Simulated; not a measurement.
## In: single-point calculation

The run: single-point calculation of In (slab, 6 atoms in the cell). Method and program: DFT PBEsol, scalar-relativistic, plane waves, PAW, no spin polarisation.

The structure derives from an entry of the Crystallography Open Database. Figures and captions count atoms from 1; the log counts them from 0 in places.

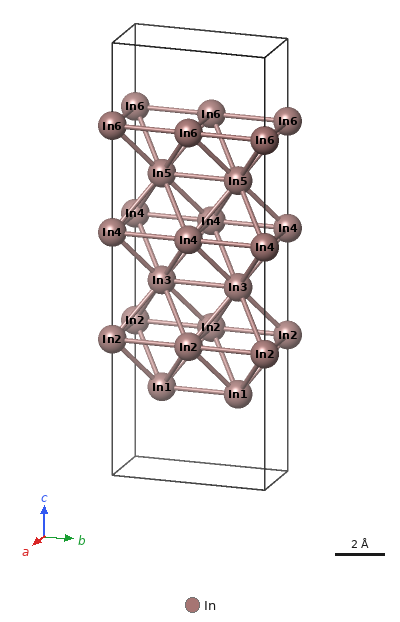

Figure 1. The input geometry (ball-and-stick view of the 1 × 2 repeat of the cell, with the vacuum cut short, seen slightly off an axis; atoms are numbered from 1 in the order of the input).

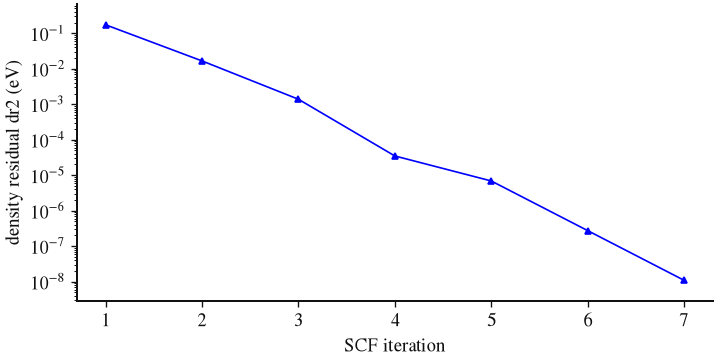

Figure 2. Convergence of the self-consistent field: density residual dr2 against the SCF iteration. The residual falls at every step.

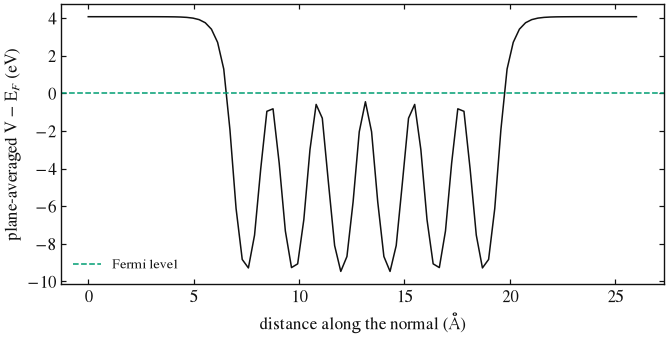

Figure 3. Plane average of the electrostatic potential energy of an electron across the cell, from the Fermi level. The vacuum level lies 4.07 eV above the Fermi level.

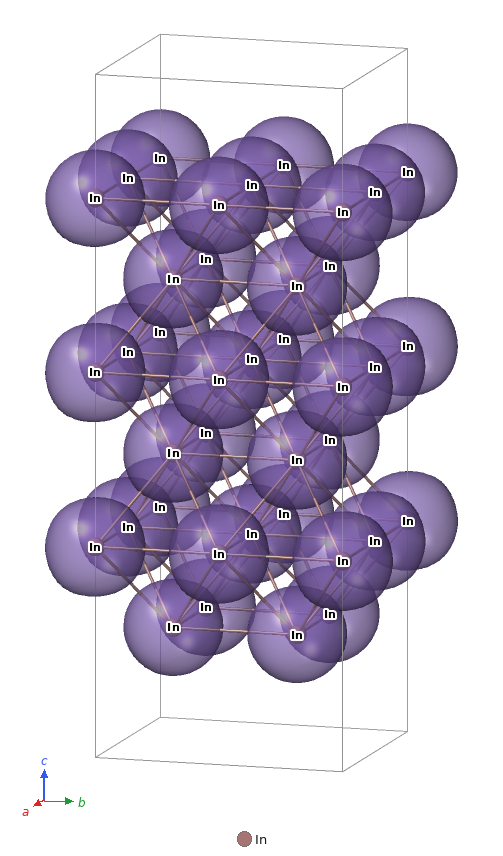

Figure 4. Isosurface of the valence electron density at 0.2 e/Å³ (purple), seen slightly off an axis. Sticks mark near contacts. At this value the density breaks into separate islands; it holds about 85 % of the electrons treated as valence (semicore included). It is pinched off along the In–In (3.19 Å) and In–In (3.37 Å) contacts. On the grid the lowest density along these lines, outside the cores, is 0.16 e/Å³ (In–In, 3.19 Å) and 0.12 e/Å³ (In–In, 3.37 Å). In a PAW calculation such maps are meaningful between the atoms, not at the nuclei.

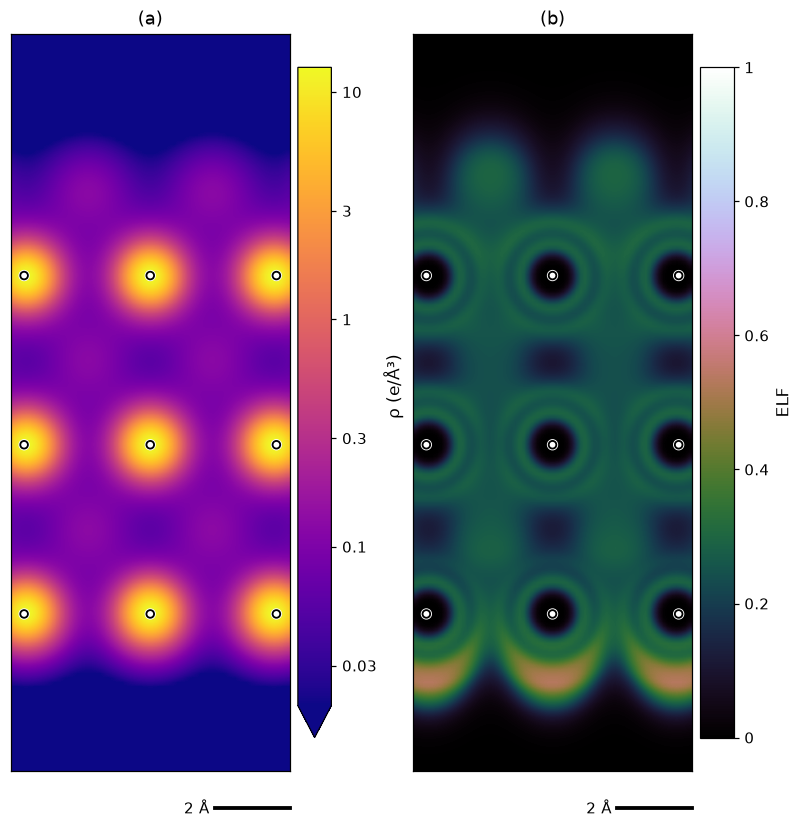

Figure 5. (a) valence electron density; (b) electron localisation function on the (100) plane of the calculation cell, a cut from vacuum to vacuum. Circles mark the nuclei in the plane (In). The section cuts through In sites. In–In (3.37 Å): ρ at the midpoint is about 0.12 e/Å³; the ELF is about 0.30 at the midpoint; no localised pair between them. The density dies away to nearly zero in the vacuum.

These pictures come from the run below.

**The input**
```yaml
crystal:
  lattice:
    - [3.3685330179, 0.0, 0.0]
    - [0.3383440109, 3.3514978776, 0.0]
    - [0.0, 0.0, 26.2956251048]
  atoms:
    - { symbol: In, position: [0.5, 0.5, 0.2852185476] }
    - { symbol: In, position: [0.0, 0.0, 0.3711311285] }
    - { symbol: In, position: [0.5, 0.5, 0.4570437095] }
    - { symbol: In, position: [0.0, 0.0, 0.5429562905] }
    - { symbol: In, position: [0.5, 0.5, 0.6288688715] }
    - { symbol: In, position: [0.0, 0.0, 0.7147814524] }
basis:
  ecutwfc: 420
kpoints:
  mp_grid: { grid: [10, 10, 1] }
hamiltonian:
  xc: pbesol
scf:
  occupations: { method: gaussian, width: 0.1 }
output:
  forces: true
  stress: true
  eigenvalues: true
  write_density: true
  write_potential: true
  elf: true
  volumetric_format: npy
efield:
  axis: 3
  dipole_correction: true
```

Launched with:
```bash
dft run input.yaml --threads 1 --pin off --max-ram 2560MiB --backend cpu --events-out ev --progress --plain --runs-dir out
```

**Log**
```
Engine: dft, aarch64-unknown-linux-gnu
Pseudopotentials: kind: paw
Pseudopotential: In, paw, valence charge 13, recommended cutoff 420 eV (normal), In.paw
Functional definition: PBEsol
  exchange = pbesol_x
  correlation = pbesol_c
Crystal: 6 atoms, lattice volume = 296.868 Å³
Basis set: ecut = 420 eV, 5841 PW (Γ), exchange–correlation on 48×48×360 points (8 copies of the dense FFT grid, shifted against one another)
Bands: 47, of which v1, the nominal top of the filled ones, is band 39 counted from 1 (38 counted from 0)
Symmetry: 4 space group operations
k-points: 31 of 100
Non-local potential: In, projectors of the file, l = 0: 2, l = 1: 2, l = 2: 2, l = 3: 2
PAW form: soft (Blöchl's): semilocal exchange-correlation on the pseudo side does not see the compensation charge
PAW frozen core: In, regenerated for the run's functional, and the local potential with it (the file was generated under x = pbe(κ = 0.804, μ = 0.2195149727645171), c = pbe(β = 0.06672455060314922))
PAW one-centre angular grid: In, 590 points (default); XC on 64 Gauss nodes
Initial density: superposition of atomic densities (neutral atoms: chi_scale 0, normalization atom), corrected by the library's trained network
Initial wavefunctions: pseudopotential atomic-orbital guess
Functional: x = pbesol(κ = 0.804, μ = 0.12345679012345678), c = pbesol(β = 0.046)
SCF iter   1: F=—  HF=-33151.800494 eV  |F-HF|=—  |Δ(HF+E_count)|=         —  Δρ=2.50e-3  dr2=1.73e-1  ethr=1.77e-3  p=0.000 e·Å  D=8.03e-14 V/Å  ΔV_dip=-0.00 eV  dr2_dipole=1.35e-8  V_vac-E_F(+/−)=4.08/4.08 eV  ⟨swp⟩=7.0  Hψ=5622  notcnv=0  defer=1
efield: sawtooth ramp at fractional position 0.9500 (placed from the atoms, in the widest stretch of the axis that holds none; the zero of the levels goes with the place), width 0.1000; the density the first Hamiltonian is built on has a dipole p = 0.000 e·Å; the dipole correction subtracts the counter field D = 8.03e-14 V/Å, which shifts the + side's vacuum level by -0.00 eV against the − side's; the planar-averaged density in the ramp window peaks in size at 4.6e-5 e/Å³
preconditioner: auto → LDOS  [metal: Δε(μ)=0.013 eV  Ē_g=14.437 eV  σ=0.100 eV  W_gap=0.07  n_scr=54 (ndim 8)  ℏωp=19.0 eV  f_vac=0.433  D(μ)=3.06/eV (n_scr^D=10)  β→1.0]
SCF iter   2: F=—  HF=-33151.782585 eV  |F-HF|=—  |Δ(HF+E_count)|=   1.79e-2  Δρ=2.10e-3  dr2=1.66e-2  ethr=2.22e-4  p=-0.000 e·Å  D=-1.26e-6 V/Å  ΔV_dip=0.00 eV  dr2_dipole=4.42e-8  V_vac-E_F(+/−)=4.10/4.10 eV  ⟨swp⟩=2.8  Hψ=3053  notcnv=0  defer=62
SCF iter   3: F=—  HF=-33151.778331 eV  |F-HF|=—  |Δ(HF+E_count)|=   4.25e-3  Δρ=5.71e-4  dr2=1.38e-3  ethr=2.13e-5  p=0.000 e·Å  D=5.34e-7 V/Å  ΔV_dip=-0.00 eV  dr2_dipole=6.48e-10  V_vac-E_F(+/−)=4.08/4.08 eV  ⟨swp⟩=2.0  Hψ=2622  notcnv=0  defer=62
SCF iter   4: F=—  HF=-33151.777919 eV  |F-HF|=—  |Δ(HF+E_count)|=   4.12e-4  Δρ=8.20e-5  dr2=3.48e-5  ethr=1.77e-6  p=0.000 e·Å  D=7.98e-7 V/Å  ΔV_dip=-0.00 eV  dr2_dipole=3.82e-11  V_vac-E_F(+/−)=4.08/4.08 eV  ⟨swp⟩=2.0  Hψ=2597  notcnv=0  defer=62
SCF iter   5: F=—  HF=-33151.777963 eV  |F-HF|=—  |Δ(HF+E_count)|=   4.41e-5  Δρ=3.85e-5  dr2=6.87e-6  ethr=4.46e-8  p=0.000 e·Å  D=5.45e-7 V/Å  ΔV_dip=-0.00 eV  dr2_dipole=2.88e-12  V_vac-E_F(+/−)=4.07/4.07 eV  ⟨swp⟩=2.0  Hψ=2626  notcnv=0  defer=59
SCF iter   6: F=—  HF=-33151.777961 eV  |F-HF|=—  |Δ(HF+E_count)|=   1.78e-6  Δρ=6.10e-6  dr2=2.74e-7  ethr=8.80e-9  p=0.000 e·Å  D=3.61e-7 V/Å  ΔV_dip=-0.00 eV  dr2_dipole=1.64e-11  V_vac-E_F(+/−)=4.07/4.07 eV  ⟨swp⟩=2.0  Hψ=2600  notcnv=0  defer=59
SCF iter   7: F=-33151.777962 eV  HF=-33151.777962 eV  |F-HF|=2.91e-11  |Δ(HF+E_count)|=   1.35e-7  Δρ=1.56e-6  dr2=1.09e-8  ethr=1.28e-10  p=0.000 e·Å  D=8.02e-8 V/Å  ΔV_dip=-0.00 eV  dr2_dipole=5.18e-13  V_vac-E_F(+/−)=4.07/4.07 eV  ⟨swp⟩=17.4  Hψ=11965  notcnv=0
SCF 1 converged in 7 iterations: F = -33151.777962 eV  dr2 = 1.09e-8
  greatest PAW one-centre occupation: 0.982 electrons in one spin orbital (limit 2), on the In atom at site 5 (counted from 0), in its partial waves of l = 2
WARN: The output density's exchange-correlation potential varies sharply where the density is thin. Do not read a vacuum level from v_tot or v_xc, or from such a field of the output density. On a cell that repeats whose density bears no net charge and no dipole along the vacuum's axis use v_es (v_loc + v_h of the components); under efield.dipole_correction with no amplitude use v_es + v_field, which holds any external_charges[].barrier, or the levels of the report's work_function block, which leave it out; under a non-zero efield.amplitude the vacuum is tilted and has no level; on a cell that repeats and bears such a dipole with no correction it is tilted too, and efield.dipole_correction with no amplitude gives each side of its ramp a level where efield: is served; in a cell that repeats whose density bears a net charge (total_charge, or a fill off its count) it is curved and has none; of a slab under crystal.periodic whose density bears no net charge use v_es, which has a level on each side, short of where the two are joined; of another it falls or rises all the way out and has none; of a slab beside external_charges read slab_vacuum_level instead, which it has where they leave it neutral. The grid or the basis barely resolves most such structure, and the values can differ between equally converged runs; as a rule a tighter scf.convergence.dr2_threshold does not remove it. Where the density itself ripples (under the LDA too) a higher basis.ecutwfc lessens it. The files hold the spikes' plane waves up to the density's cutoff. Files: v_tot_of_output_density and the like, and their columns of v_z.tsv (output.write_potential); v_xc_of_output_density and the like, and their columns of v_comp_z.tsv (output.write_potential_components). Measured: with its Gaussian average of σ = 0.25 Å subtracted twice, the exchange-correlation potential is over 0.1 eV at 536 of the grid points where the equally averaged density (valence and model cores) is under 1e-3 e/Å³, and 1.08 eV at the most among them, at an averaged density of 4.6e-8 e/Å³. See output.write_potential in the manual, Limitations
SCF converged after 7 iterations
Free energy (F): -33151.777962 eV
Harris-Foulkes:  -33151.777962 eV  (|F-HF|=2.91e-11)
Internal energy: -33151.762455 eV  (E = F + TS)
E sigma→0 (E₀):  -33151.770208 eV
Entropy (-TS):   -0.015507 eV (-2.584 meV/atom)
Fermi energy:    3.413324 eV
Dipole field:    D = 0.000001 V/Å  (p = 0.000001 e·Å, saw-weighted, corrected)
Work function:   Φ+ = 4.0727 eV   Φ− = 4.0728 eV
Levels:          The Fermi level and band energies are counted from a zero that moves with the ramp; work functions are not
--- Per-component energies (eV) ---
  E_band       = -665.625770
  E_kinetic    = 1448.222922
  E_local      = -57537.113879  (includes V_loc(G=0)·N_el)
  E_nonlocal   = 2203.866559
  E_hartree    = 27805.255229
  E_xc         = -1283.615622
  E_vxc        = -601.423308  (∫ρ·V_xc dr)
  E_paw        = -24487.188889  (= ΣΔE_a)
  E_vpaw       = -1789.670414  (= ΣTr[D̂ρ^β])
  E_aug_tail   = 0.000150  (compensation charges beyond the density's cutoff)
  E_efield     = 0.000000  (sawtooth field / dipole correction)
  E_vefield    = 0.000000  (∫n·V_field dr)
  E_ewald      = 18697.395661
  E_core_change = 1.415415  (= ΣΔE_core)
  E_smearing   = -0.015507  (= −TS)
  E_closure    = 0.000000  (closes the sum)
  Σ components = -33151.777962   (vs F -33151.777962, Δ=0.00e0)
--- Forces (eV/Å), atoms counted from 1 ---
  atom   1  In     0.00000000     0.00000000    -0.02144078
  atom   2  In     0.00000000    -0.00000000    -0.02465266
  atom   3  In     0.00000000     0.00000000    -0.04256724
  atom   4  In     0.00000000    -0.00000000     0.04256710
  atom   5  In     0.00000000     0.00000000     0.02465271
  atom   6  In     0.00000000     0.00000000     0.02144087
  max |Σ_I F_I| component: 2.12e-9 eV/Å
--- Stress (GPa, compression-positive) ---
       -1.092108      -0.097347       0.000000
       -0.097347      -1.072453       0.000000
        0.000000       0.000000       0.272577
  P = ⅓ Tr σ = -0.6307 GPa (-6.307 kbar)
--- Band table (eV; the first three rows and the last of 31) ---
  k-point 0: bands = ["-11.3347", "-11.2823", "-11.2603", "-11.2167", "-11.2153", "-11.1900", "-11.1485", "-11.1319", "-11.0993", "-11.0950", "-11.0802", "-11.0714", "-11.0322", "-11.0226", "-11.0095", "-11.0059", "-10.9936", "-10.9561", "-10.9078", "-10.8964", "-10.8869", "-10.8835", "-10.8728", "-10.8443", "-10.8319", "-10.8092", "-10.7995", "-10.7933", "-10.7642", "-10.6955", "-6.1046", "-5.5291", "-4.5768", "-3.2771", "-1.6426", "0.2877", "2.0835", "4.4435", "6.3246", "7.0653", "7.3493", "7.5472", "7.6395", "7.7599", "8.2839", "8.8588", "9.0144"]
  k-point 1: bands = ["-11.3136", "-11.2642", "-11.2422", "-11.2126", "-11.2017", "-11.1753", "-11.1516", "-11.1265", "-11.0943", "-11.0909", "-11.0684", "-11.0628", "-11.0314", "-11.0279", "-11.0167", "-11.0042", "-10.9762", "-10.9628", "-10.9291", "-10.9001", "-10.8970", "-10.8877", "-10.8689", "-10.8493", "-10.8332", "-10.8228", "-10.8024", "-10.8020", "-10.7654", "-10.7115", "-5.9588", "-5.3811", "-4.4272", "-3.1288", "-1.5012", "0.4052", "2.2435", "4.4304", "5.9993", "6.0191", "6.8494", "7.1582", "7.5421", "7.6708", "7.7564", "8.1922", "8.5646"]
  k-point 2: bands = ["-11.2702", "-11.2283", "-11.2019", "-11.1843", "-11.1755", "-11.1641", "-11.1325", "-11.1235", "-11.1033", "-11.0931", "-11.0579", "-11.0418", "-11.0323", "-11.0320", "-11.0068", "-10.9788", "-10.9722", "-10.9513", "-10.9439", "-10.9148", "-10.9134", "-10.8890", "-10.8778", "-10.8660", "-10.8647", "-10.8406", "-10.8194", "-10.8010", "-10.7642", "-10.7459", "-5.5182", "-4.9356", "-3.9792", "-2.6865", "-1.0855", "0.7155", "2.6951", "3.3985", "4.0523", "4.9794", "5.3619", "6.3059", "7.0122", "7.8193", "7.9341", "8.0340", "8.1298"]
  k-point 30: bands = ["-11.3843", "-11.3257", "-11.2791", "-11.2593", "-11.2535", "-11.2377", "-11.1947", "-11.1884", "-11.1210", "-11.1122", "-11.0884", "-11.0865", "-10.9747", "-10.9489", "-10.8831", "-10.8810", "-10.8562", "-10.8348", "-10.8296", "-10.8114", "-10.8020", "-10.7999", "-10.7946", "-10.7874", "-10.7858", "-10.7741", "-10.7653", "-10.7116", "-10.7116", "-10.7055", "0.3508", "0.7372", "0.7481", "1.3439", "1.3907", "1.7370", "1.9196", "2.1028", "2.1751", "2.4067", "2.4076", "3.4531", "3.7047", "4.7801", "5.1026", "5.1859", "5.2354"]
```

**Summary**

| quantity | value |
| --- | --- |
| outcome | converged |
| electrons treated | 78 |
| free energy | −33151.7780 eV |
| work function, top face | 4.07 eV |
| work function, bottom face | 4.07 eV |
| Fermi energy | 3.413 eV |
| gap on the k-point mesh | none (metallic) |
| work function (upper face) | 4.07 eV |
| largest force (length of the vector) | 0.043 eV/Å |
| hardware | 1 thread of Arm Neoverse V1, 24 GiB of memory available, shared host |
| wall time | 58 s |
| peak memory | 0.58 GiB |

**Remarks**

The program warns: the exchange-correlation potential is rough where the density is thin.
